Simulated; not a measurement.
# HfZrP4: from a guess to a relaxed structure, part 3 of 3

The task: take a trial cell of HfZrP4 to zero force and stress.

DFT PBE, scalar-relativistic, plane waves, PAW. The steps go on from the part before.

## 4. Spin check on a coarse mesh

input.yaml reads:

```yaml
crystal:
  lattice:
    - [0.0, 3.6374669397, 3.6374669397]
    - [3.6374669397, 0.0, 3.6374669397]
    - [3.6374669397, 3.6374669397, 0.0]
  atoms:
    - { symbol: Zr, position: [0.25, 0.25, 0.25], spin: 1.0 }
    - { symbol: Hf, position: [0.0, 0.0, 0.0] }
    - { symbol: P, position: [0.624767146, 0.624767146, 0.1256985619] }
    - { symbol: P, position: [0.624767146, 0.1256985619, 0.624767146] }
    - { symbol: P, position: [0.1256985619, 0.624767146, 0.624767146] }
    - { symbol: P, position: [0.624767146, 0.624767146, 0.624767146] }
basis:
  ecutwfc: 420
kpoints:
  mp_grid: { grid: [4, 4, 4] }
hamiltonian:
  xc: pbe
scf:
  occupations: { method: gaussian, width: 0.1 }
  lower_state_search: "off"
output:
  forces: true
  stress: true
  eigenvalues: true
  populations: true
magnetization:
  spin_polarized: true
```

Run with:

```bash
> dft run input.yaml --threads 1 --pin off --max-ram 2048MiB --backend cpu --events-out ev --progress --plain --runs-dir out
```

The program printed, cut to the lines that bear on the results:

```text
[...]
SCF converged after 17 iterations
Magnetization: -0.0001 μB (28.9999 up, 29.0001 down)
Absolute magnetization: 0.0001 μB (∫|ρ↑−ρ↓|, with the PAW one-centre terms)
Spin contamination: 0.0000 ħ² per cell (⟨S²⟩ above its minimum at these occupations)
[...]
        0.000000      -0.000000      -0.034281
  P = ⅓ Tr σ = -0.0343 GPa (-0.343 kbar)
--- Band table (eV; the first three rows and the last of 16) ---
[...]
--- Löwdin populations: 6 sites ---
  site symbol       q [e]    m [muB]
     0     Zr     11.7771    -0.0000
     1     Hf     25.8163    -0.0000
     2      P      4.9353    -0.0000
     3      P      4.9353    -0.0000
     4      P      4.9353    -0.0000
     5      P      4.9353    -0.0000
  spilling = 0.011472 (of n_electrons = 58.000000)
```

Run time: 12 s. Hardware: 1 thread of Arm Neoverse V1, shared host; peak memory 0.37 GiB.

By site:

```tsv
atom	Löwdin electrons
Zr1	11.78
Hf2	25.82
P3	4.94
P4	4.94
P5	4.94
P6	4.94
```

The Löwdin counts miss 0.67 of the 58 electrons, which the atomic orbitals do not span, so they are no charges.

The same cell is solved with trial moments on Zr. The largest site moment that stays is 0.00 μB and the cell's total 0.00 μB. The workflow keeps spin only above 0.25 μB on a site, so the next run goes without spin.

## 5. Full relaxation

The end of the coarse run is made exact in the group found at a tolerance of 0.06 Å and reduced to its primitive cell.

input.yaml: that of step 4 with these lines changed.

```diff
@@ -6,3 +6,3 @@
   atoms:
-    - { symbol: Zr, position: [0.25, 0.25, 0.25], spin: 1.0 }
+    - { symbol: Zr, position: [0.25, 0.25, 0.25] }
     - { symbol: Hf, position: [0.0, 0.0, 0.0] }
@@ -15,3 +15,3 @@
 kpoints:
-  mp_grid: { grid: [4, 4, 4] }
+  mp_grid: { grid: [10, 10, 10] }
 hamiltonian:
@@ -20,3 +20,2 @@
   occupations: { method: gaussian, width: 0.1 }
-  lower_state_search: "off"
 output:
@@ -25,4 +24,10 @@
   eigenvalues: true
-  populations: true
-magnetization:
-  spin_polarized: true
+  write_density: true
+  write_potential: true
+  elf: true
+  volumetric_format: npy
+relax:
+  adjacent_minimum: "off"
+  f_tol: 0.01
+  max_steps: 80
+  cell: { stress_tol: 0.05 }
```

Run with:

```bash
> dft run input.yaml --threads 1 --pin off --max-ram 2048MiB --backend cpu --events-out ev --progress --plain --runs-dir out
```

The program printed:

```text
Warning: RAYON_NUM_THREADS=1 ignored (pool sized by the plan → 1); use --threads N
[... 10 set-up lines as earlier in the session ...]
Crystal: 6 atoms, lattice volume = 96.256 Å³
Basis set: ecut = 420 eV, 1893 PW (Γ), exchange–correlation on 72×72×72 points (8 copies of the dense FFT grid, shifted against one another)
Bands: 35, of which v1, the nominal top of the filled ones, is band 29 counted from 1 (28 counted from 0)
[... 1 set-up line as earlier in the session ...]
Space group: F-43m (ITA 216), of the structure as read, at distance tolerance 4.6e-5 Å
k-points: 47 of 1000 (time reversal used)
[... 10 set-up lines as earlier in the session ...]
SCF iter   1: F=—  HF=-22927.833727 eV  |F-HF|=—  |Δ(HF+E_count)|=         —  Δρ=8.95e-3  dr2=2.40e-1  ethr=1.77e-3  ⟨swp⟩=5.8  Hψ=6622  notcnv=0
preconditioner: auto → Kerker (q_TF=auto, 2.507 Å⁻¹)  [metal: Δε(μ)=0.020 eV  Ē_g=9.500 eV  σ=0.100 eV  W_gap=0.11  n_scr=26 (ndim 8)  ℏωp=24.5 eV  f_vac=0.000  D(μ)=4.42/eV (n_scr^D=50)]
SCF iter   2: F=—  HF=-22927.798535 eV  |F-HF|=—  |Δ(HF+E_count)|=   3.52e-2  Δρ=3.81e-3  dr2=2.87e-2  ethr=4.14e-4  ⟨swp⟩=1.2  Hψ=2043  notcnv=0
SCF iter   3: F=—  HF=-22927.792866 eV  |F-HF|=—  |Δ(HF+E_count)|=   5.67e-3  Δρ=1.31e-3  dr2=2.33e-3  ethr=4.94e-5  ⟨swp⟩=2.4  Hψ=2509  notcnv=0
SCF iter   4: F=—  HF=-22927.792312 eV  |F-HF|=—  |Δ(HF+E_count)|=   5.54e-4  Δρ=6.67e-4  dr2=5.22e-4  ethr=4.01e-6  ⟨swp⟩=2.0  Hψ=2973  notcnv=0
SCF iter   5: F=—  HF=-22927.792047 eV  |F-HF|=—  |Δ(HF+E_count)|=   2.65e-4  Δρ=1.80e-4  dr2=2.77e-5  ethr=9.00e-7  ⟨swp⟩=2.0  Hψ=2873  notcnv=0
SCF iter   6: F=—  HF=-22927.792049 eV  |F-HF|=—  |Δ(HF+E_count)|=   1.62e-6  Δρ=5.00e-5  dr2=1.40e-6  ethr=4.77e-8  ⟨swp⟩=2.1  Hψ=2831  notcnv=0  defer=9
SCF iter   7: F=-22927.792049 eV  HF=-22927.792049 eV  |F-HF|=4.50e-8  |Δ(HF+E_count)|=   7.35e-7  Δρ=1.09e-5  dr2=7.71e-8  ethr=1.72e-10  ⟨swp⟩=10.1  Hψ=11769  notcnv=0
SCF 1 converged in 7 iterations: F = -22927.792049 eV  dr2 = 7.71e-8
relax step   1: F+E_penalty+E_count = -22927.79204944 eV  Δ(F+E_penalty+E_count) = +0.000e0 eV  max|allowed force component| = 9.147e-3 eV/Å  Δτ_max = 0.0000 Å  P = +0.310 GPa  Ω = 96.256 Å³  (7 SCF iters, dr2 threshold 1.00e-7 eV, accepted)
Crystal: 6 atoms, lattice volume = 96.566 Å³
Basis set: ecut = 420 eV, 1917 PW (Γ), exchange–correlation on 72×72×72 points (8 copies of the dense FFT grid, shifted against one another)
[... 2 set-up lines as earlier in the session ...]
iter 1 solved again at ethr=3.78e-7 eV; its pass at ethr=3.10e-3 eV (dr2=2.19e-4 eV) is discarded
SCF iter   1: F=—  HF=-22927.792308 eV  |F-HF|=—  |Δ(HF+E_count)|=         —  Δρ=2.54e-4  dr2=2.06e-4  ethr=3.78e-7  ⟨swp⟩=2.0  Hψ=8295  notcnv=0
preconditioner: auto → Kerker (q_TF=auto, 2.506 Å⁻¹)  [metal: Δε(μ)=0.024 eV  Ē_g=9.490 eV  σ=0.100 eV  W_gap=0.14  n_scr=26 (ndim 8)  ℏωp=24.5 eV  f_vac=0.000  D(μ)=4.36/eV (n_scr^D=26)]
SCF iter   2: F=—  HF=-22927.792283 eV  |F-HF|=—  |Δ(HF+E_count)|=   2.41e-5  Δρ=8.92e-5  dr2=2.12e-5  ethr=3.55e-7  ⟨swp⟩=2.0  Hψ=1835  notcnv=0
SCF iter   3: F=—  HF=-22927.792279 eV  |F-HF|=—  |Δ(HF+E_count)|=   4.71e-6  Δρ=2.41e-5  dr2=9.08e-7  ethr=3.66e-8  ⟨swp⟩=2.0  Hψ=2524  notcnv=0
SCF iter   4: F=-22927.792278 eV  HF=-22927.792278 eV  |F-HF|=1.13e-7  |Δ(HF+E_count)|=   4.26e-7  Δρ=1.45e-5  dr2=1.56e-7  ethr=4.14e-10  ⟨swp⟩=10.1  Hψ=13611  notcnv=0
SCF 2 converged in 4 iterations: F = -22927.792278 eV  dr2 = 1.56e-7
relax step   2: F+E_penalty+E_count = -22927.79227824 eV  Δ(F+E_penalty+E_count) = -2.288e-4 eV  max|allowed force component| = 5.616e-3 eV/Å  Δτ_max = 0.0005 Å  P = -0.034 GPa  Ω = 96.566 Å³  energy of the carried Pulay correction = -6.308e-5 eV  (4 SCF iters, dr2 threshold 2.40e-7 eV, accepted)
[... 1 set-up line as earlier in the session ...]
iter 1 solved again at ethr=1.52e-7 eV; its pass at ethr=3.10e-3 eV (dr2=8.81e-5 eV) is discarded
SCF iter   1: F=—  HF=-22927.792325 eV  |F-HF|=—  |Δ(HF+E_count)|=         —  Δρ=1.61e-5  dr2=1.60e-7  ethr=1.52e-7  ⟨swp⟩=3.1  Hψ=11074  notcnv=0
preconditioner: auto → Kerker (q_TF=auto, 2.506 Å⁻¹)  [metal: Δε(μ)=0.026 eV  Ē_g=9.490 eV  σ=0.100 eV  W_gap=0.15  n_scr=26 (ndim 8)  ℏωp=24.5 eV  f_vac=0.000  D(μ)=4.36/eV (n_scr^D=26)]
SCF iter   2: F=—  HF=-22927.792338 eV  |F-HF|=—  |Δ(HF+E_count)|=   1.26e-5  Δρ=9.45e-6  dr2=5.89e-8  ethr=2.77e-10  ⟨swp⟩=2.0  Hψ=2963  notcnv=0
SCF iter   3: F=—  HF=-22927.792338 eV  |F-HF|=—  |Δ(HF+E_count)|=   2.28e-8  Δρ=3.46e-6  dr2=1.31e-8  ethr=1.02e-10  ⟨swp⟩=2.0  Hψ=2998  notcnv=0
SCF iter   4: F=—  HF=-22927.792338 eV  |F-HF|=—  |Δ(HF+E_count)|=   1.34e-8  Δρ=8.80e-7  dr2=3.83e-10  ethr=2.26e-11  ⟨swp⟩=2.0  Hψ=3005  notcnv=0
SCF iter   5: F=-22927.792338 eV  HF=-22927.792338 eV  |F-HF|=2.18e-11  |Δ(HF+E_count)|=  5.28e-10  Δρ=2.65e-7  dr2=4.85e-11  ethr=1.00e-12  ⟨swp⟩=7.3  Hψ=8523  notcnv=0
SCF 3 converged in 5 iterations: F = -22927.792338 eV  dr2 = 4.85e-11
relax step   3: F+E_penalty+E_count = -22927.79233793 eV  Δ(F+E_penalty+E_count) = -5.969e-5 eV  max|allowed force component| = 5.630e-3 eV/Å  Δτ_max = 0.0000 Å  P = -0.033 GPa  Ω = 96.566 Å³  stress off target by 3.31e-2 GPa  SCF on the basis re-selected at this cell (its energy is not comparable with the rows above)  (5 SCF iters)
basis re-selected at this cell: Δ(F+E_penalty+E_count) = -5.969e-5 eV, ΔP = +0.001 GPa vs the last step (what re-selecting the basis moved, of the pressure what is left beyond the Pulay correction that the steps carried, after the strain that the cell walked since its last selection, with what the two solves' SCF thresholds leave and, on support functions, any second-order correction that the steps lacked; it is no measure of the basis error at this ecutwfc). This SCF's stress stands 3.31e-2 GPa from its target on what of the cell is left free (relax.cell.stress_tol is 5.00e-2 GPa) and its largest allowed force component is 5.63e-3 eV/Å (relax.f_tol is 1.00e-2 eV/Å): within both
SCF converged after 5 iterations
Free energy (F): -22927.792338 eV
Harris-Foulkes:  -22927.792338 eV  (|F-HF|=2.18e-11)
Internal energy: -22927.770525 eV  (E = F + TS)
E sigma→0 (E₀):  -22927.781432 eV
Entropy (-TS):   -0.021813 eV (-3.635 meV/atom)
Fermi energy:    15.302433 eV
--- Per-component energies (eV) ---
  E_band       = -22.231668
  E_kinetic    = 1042.488677
  E_local      = -7316.840282  (includes V_loc(G=0)·N_el)
  E_nonlocal   = -1030.527327
  E_hartree    = 3335.721931
  E_xc         = -710.524955
  E_vxc        = -704.654231  (∫ρ·V_xc dr)
  E_paw        = -12157.179052  (= ΣΔE_a)
  E_vpaw       = 1315.857430  (= ΣTr[D̂ρ^β])
  E_aug_tail   = 0.000037  (compensation charges beyond the density's cutoff)
  E_ewald      = -6090.909555
  E_smearing   = -0.021813  (= −TS)
  E_closure    = -0.000000  (closes the sum)
  Σ components = -22927.792338   (vs F -22927.792338, Δ=0.00e0)
--- Forces (eV/Å), atoms counted from 1 ---
  atom   1  Zr     0.00000000    -0.00000000    -0.00000000
  atom   2  Hf     0.00000000    -0.00000000    -0.00000000
  atom   3  P      0.00562975     0.00562975    -0.00562975
  atom   4  P      0.00562975    -0.00562975     0.00562975
  atom   5  P     -0.00562975     0.00562975     0.00562975
  atom   6  P     -0.00562975    -0.00562975    -0.00562975
  max |Σ_I F_I| component: 1.09e-16 eV/Å
--- Stress (GPa, compression-positive) ---
       -0.033095       0.000000       0.000000
        0.000000      -0.033095       0.000000
        0.000000      -0.000000      -0.033095
  P = ⅓ Tr σ = -0.0331 GPa (-0.331 kbar)
--- Band table (eV; the first three rows and the last of 47) ---
  k-point 0: bands = ["-47.2165", "-33.8196", "-15.8919", "-15.8919", "-15.8919", "-11.9004", "-11.9004", "-11.9004", "-0.3151", "2.7855", "2.7855", "2.7855", "2.8047", "2.8047", "2.8047", "2.8182", "6.1095", "6.1095", "6.1095", "6.5045", "8.9329", "8.9329", "8.9329", "9.7889", "9.7889", "13.4732", "15.6883", "15.6883", "15.6883", "17.9481", "17.9481", "18.1928", "18.1928", "18.1928", "18.8153"]
  k-point 1: bands = ["-47.2165", "-33.8196", "-15.8924", "-15.8922", "-15.8922", "-11.9017", "-11.9002", "-11.9002", "-0.2429", "2.7846", "2.7859", "2.7859", "2.8044", "2.8044", "2.8047", "2.8183", "5.3182", "6.0379", "6.0379", "7.2001", "9.0122", "9.0263", "9.0263", "9.9222", "9.9222", "13.7715", "15.5428", "15.6009", "15.6009", "17.3959", "17.3959", "17.7301", "17.9745", "17.9745", "18.8372"]
  k-point 2: bands = ["-47.2165", "-33.8196", "-15.8935", "-15.8928", "-15.8928", "-11.9050", "-11.8998", "-11.8998", "-0.0342", "2.7815", "2.7870", "2.7870", "2.8036", "2.8036", "2.8048", "2.8184", "4.3971", "5.8730", "5.8730", "7.6170", "9.2348", "9.2348", "9.5768", "10.3246", "10.3246", "14.4459", "15.0719", "15.2666", "15.2666", "16.5759", "16.5759", "17.2668", "17.8459", "17.8459", "18.8231"]
  k-point 46: bands = ["-47.2164", "-33.8196", "-15.9000", "-15.8979", "-15.8905", "-11.9132", "-11.9024", "-11.8975", "1.6843", "1.7238", "2.7896", "2.7910", "2.7928", "2.8000", "2.8004", "2.8025", "2.8179", "5.0869", "5.1228", "9.3018", "9.5116", "10.3280", "10.4849", "12.6346", "12.7078", "13.2933", "13.3519", "14.5807", "14.6495", "15.7325", "15.7810", "15.9831", "16.1734", "17.3254", "17.3337"]
--- Relaxed structure (2 steps of the walk, 2 accepted, 1 SCFs on fresh bases) ---
  F+E_penalty+E_count = -22927.79233793 eV   max|allowed force component| = 5.630e-3 eV/Å   (the final SCF, on the basis selected at the relaxed cell)
  cell:  # Å, volume = 96.5662 Å³
    - [4.076297626316472e-34, 3.6413724493060746, 3.6413724493060746]
    - [3.6413724493060746, -8.152595252632945e-34, 3.6413724493060746]
    - [3.6413724493060746, 3.6413724493060746, -1.8343339318424127e-33]
  atoms:
    - { symbol: Zr, position: [0.24999999999999997, 0.24999999999999997, 0.24999999999999997] }
    - { symbol: Hf, position: [-2.3154485088312464e-18, -2.3179323851808663e-18, -2.310480756132006e-18] }
    - { symbol: P, position: [0.624727443211345, 0.624727443211345, 0.12581767036596503] }
    - { symbol: P, position: [0.624727443211345, 0.12581767036596503, 0.624727443211345] }
    - { symbol: P, position: [0.12581767036596503, 0.624727443211345, 0.624727443211345] }
    - { symbol: P, position: [0.624727443211345, 0.624727443211345, 0.624727443211345] }
```

It took 59 s on 1 thread of Arm Neoverse V1, shared host; peak memory 0.44 GiB.

The steps of the relaxation:

| step | energy from step 1 (eV/cell) | largest force component (eV/Å) | pressure (GPa) | volume (Å³) |
| --- | --- | --- | --- | --- |
| 1 | 0.0000 | 0.0091 | 0.31 | 96.26 |
| 2 | -0.0002 | 0.0056 | -0.03 | 96.57 |
| 3 | -0.0003 | 0.0056 | -0.03 | 96.57 |

Step 1 is the start. Step 3 repeats the geometry before it on a plane-wave basis chosen anew for that cell, so its energy need not be comparable with the rows above.

Lengths and angles in the start's conventional setting:

|  | before | after | change |
| --- | --- | --- | --- |
| a (Å) | 7.275 | 7.283 | +0.1 % |
| b (Å) | 7.275 | 7.283 | +0.1 % |
| c (Å) | 7.275 | 7.283 | +0.1 % |
| volume (Å³/atom) | 16.04 | 16.09 | +0.3 % |
| shortest distance (Å) | 2.567 | 2.569 | +0.1 % |
| space group (0.01 Å) | F-43m | F-43m | same |

The run keeps the 24 symmetry operations of the start, so it could not have lowered the symmetry.

Axes a, b and c in the maps are those of this run's conventional cell (a, b, c = 7.283, 7.283, 7.283 Å).

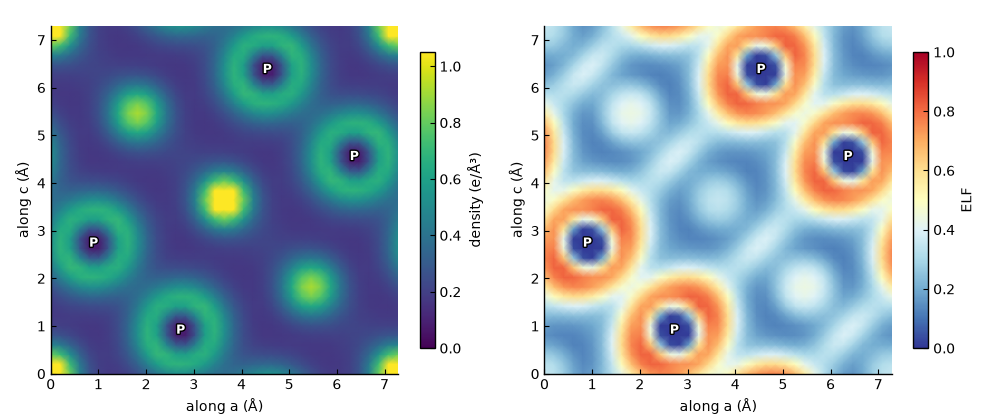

Density (left) and ELF (right) in a lattice plane of the grid's cell (edges 7.28 and 7.28 Å, at 0.125 of the third edge), which holds P. Only atoms in the plane are labelled; the density scale stops at 1.05 e/Å³. Both are smooth fields of the valence electrons: close to the nuclei they are not physical.

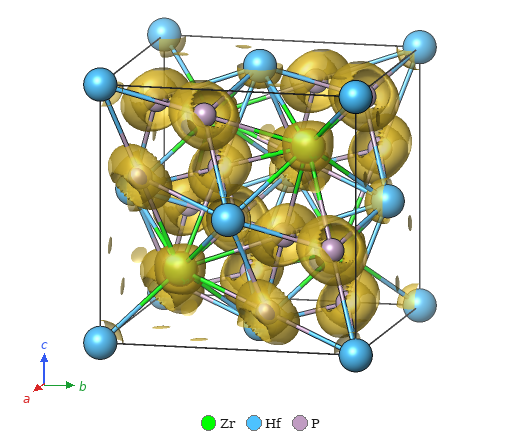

Surface of ELF = 0.76, drawn in one cell.

Maxima of ELF outside the ion cores: 0.83 in the shell around P, 0.8 Å from P; 0.82 beside P, off the lines to its neighbours, 0.7 Å from P.

## 6. A further run, with the input changed

input.yaml reads:

```yaml
crystal:
  lattice:
    - [0.0, 3.6413724493, 3.6413724493]
    - [3.6413724493, 0.0, 3.6413724493]
    - [3.6413724493, 3.6413724493, 0.0]
  atoms:
    - { symbol: Zr, position: [0.25, 0.25, 0.25] }
    - { symbol: Hf, position: [0.0, 0.0, 0.0] }
    - { symbol: P, position: [0.6247274432, 0.6247274432, 0.1258176704] }
    - { symbol: P, position: [0.6247274432, 0.1258176704, 0.6247274432] }
    - { symbol: P, position: [0.1258176704, 0.6247274432, 0.6247274432] }
    - { symbol: P, position: [0.6247274432, 0.6247274432, 0.6247274432] }
basis:
  ecutwfc: 420
kpoints:
  mp_grid: { grid: [10, 10, 10] }
hamiltonian:
  xc: pbe
  hubbard: { sites: [{ species: Hf, l: d, u_eff: -5.0 }] }
scf:
  occupations: { method: gaussian, width: 0.1 }
  max_iter: 60
output:
  forces: true
  eigenvalues: true
  stress: true
```

Run with:

```bash
> dft run input.yaml --threads 1 --pin off --max-ram 2048MiB --backend cpu --events-out ev --progress --plain --runs-dir out
```

The program printed, cut to the lines that bear on the results:

```text
Warning: RAYON_NUM_THREADS=1 ignored (pool sized by the plan → 1); use --threads N
Zr: projections on atomic orbitals take those of the free atom [Ar 3d10] 4s2 4p6 4d2 5s2, of charge +0.00 (hamiltonian.pseudopotentials.projection_atoms); the dataset's partial waves leave at most 4.4e-6 of an orbital's norm unspanned inside its sphere
[...]
  atom   3  P     -0.08048892    -0.08048892     0.08048892
  atom   4  P     -0.08048892     0.08048892    -0.08048892
  atom   5  P      0.08048892    -0.08048892    -0.08048892
  atom   6  P      0.08048892     0.08048892     0.08048892
[...]
--- Stress (GPa, compression-positive) ---
       -1.943151       0.000000       0.000000
       -0.000000      -1.943151      -0.000000
        0.000000      -0.000000      -1.943151
  P = ⅓ Tr σ = -1.9432 GPa (-19.432 kbar)
--- Band table (eV; the first three rows and the last of 47) ---
[...]
Occupation matrices written to <dir>
```

Run time: 28 s. Hardware: 1 thread of Arm Neoverse V1, shared host; peak memory 0.52 GiB.

## 7. Checking the result

This run ends as converged. Convergence says nothing about whether the input makes sense.

The suspect setting: hamiltonian.hubbard.sites is [{species: Hf, l: d, u_eff: -5.0}]. A U of this value distorts the shell's occupations and the levels near the Fermi energy.

To undo it: delete hamiltonian.hubbard.sites.

```tsv
run	ending	energy change	pressure (GPa)	gap (eV)	force (eV/Å)	cycles	time
step 5	converged	0	0.0	0.00	0.01	-	59 s
altered	converged	-902.1 meV/atom (U changed: no physical gain or loss)	-1.9	0.00	0.14	10	28 s
```

Changing the Hubbard U moves the energy by -902.1 meV/atom, and the pressure goes from 0.0 to -1.9 GPa and the largest force goes from 0.01 to 0.14 eV/Å. The U term adds an energy of its own, so the shift says nothing about which run is better.

## 8. What came out

This closing draws on all 3 parts. Changes of volume or cell count from the first structure of part 1.

```
                              quantity                                                                      value
symmetry at the end (tolerance 0.05 Å)                                                space group F-43m (No. 216)
                     conventional cell  a = 7.283 Å, b = 7.283 Å, c = 7.283 Å, α = 90.00°, β = 90.00°, γ = 90.00°
                                volume                                                              16.09 Å³/atom
     energy over the elements, black P                                                              +0.02 eV/atom
                       gap on the mesh                                                               none (metal)
```

What this shows: The space group F-43m (No. 216) is kept, and the volume per atom shrinks by 20.6 % from the first guess. The formation energy of this structure is too near zero to say whether it is bound against the elements. No finished test with a distortion of lower symmetry is shown, so the end may be a saddle point. Spin-orbit coupling is left out for Hf. Other magnetic orders were not searched.
